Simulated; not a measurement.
# Neighbours in NiO, shell by shell

NiO in the trigonal space group R3̄m, a = 2.956 Å and c = 7.189 Å. This is the relaxed structure, by PBE with D3(BJ) dispersion.

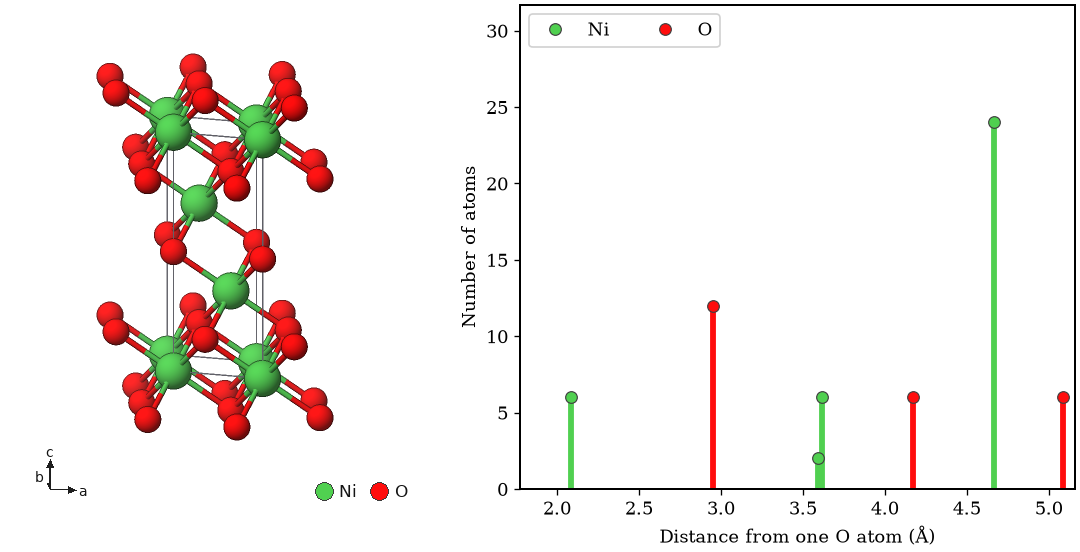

Counting outward from one O, the atoms come in shells: 6 Ni at 2.09 Å, 12 O at 2.95 Å, 2 Ni at 3.59 Å and 6 Ni at 3.62 Å. A pair distribution function has its peaks at these distances, each broadened by the atoms' motion. The nearest other O atoms lie 2.95 Å away, 1.41 times as far as the first shell.

| distance (Å) | element | atoms |
| --- | --- | --- |
| 2.085 | Ni | 6 |
| 2.949 | O | 12 |
| 3.595 | Ni | 2 |
| 3.618 | Ni | 6 |
| 4.171 | O | 6 |
| 4.663 | Ni | 24 |
| 5.088 | O | 6 |

Measured cost: 47 s on 8 threads of Arm Neoverse N1, shared host (cell relaxation, PBE+D3(BJ), spin-polarised, NiO, 4 atoms, k-mesh 12×12×12, cutoff 420 eV).
